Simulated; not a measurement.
# CsPbBr₃: electron bands

CsPbBr₃ (space group Pm3̄m, No. 221); a = 5.949 Å. The bands below were calculated with the HSE06 functional (a plane-wave cutoff of 420 eV and 4 × 4 × 4 k-points). Dots are the computed points. Zero is the top of the valence band.

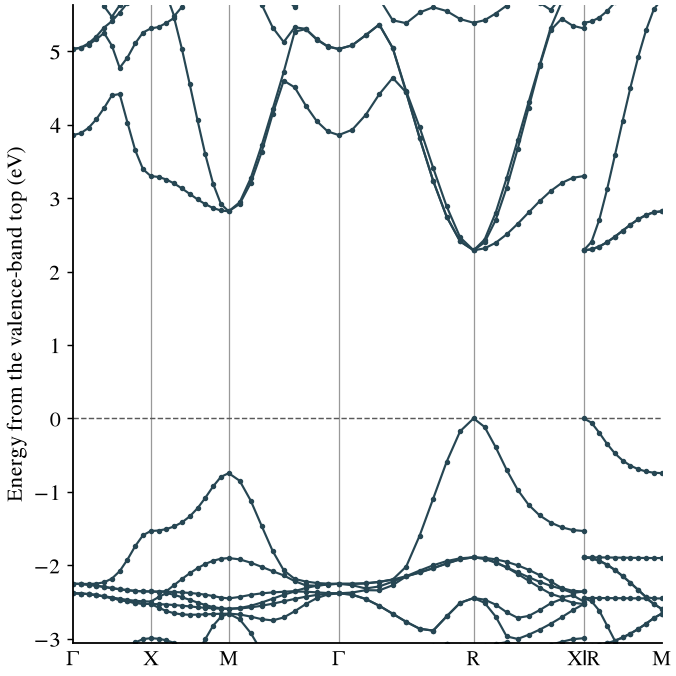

Both band edges lie at R on this path. The gap is 2.29 eV and direct on this path, to within 0.01 eV. The run leaves out spin–orbit coupling, which for Pb splits and shifts bands noticeably.

| point | highest filled (eV) | lowest empty (eV) | difference (eV) |
| --- | --- | --- | --- |
| Γ | −2.25 | 3.86 | 6.11 |
| X | −1.53 | 3.30 | 4.83 |
| M | −0.75 | 2.82 | 3.57 |
| R | 0.00 | 2.29 | 2.29 |

Run time: 23 s on 1 × NVIDIA GB200 (shared by up to 2 runs) with 16 threads of Arm Neoverse V2, shared host (SCF and bands, HSE06, CsPbBr3, 5 atoms, k-mesh 4×4×4, cutoff 420 eV).
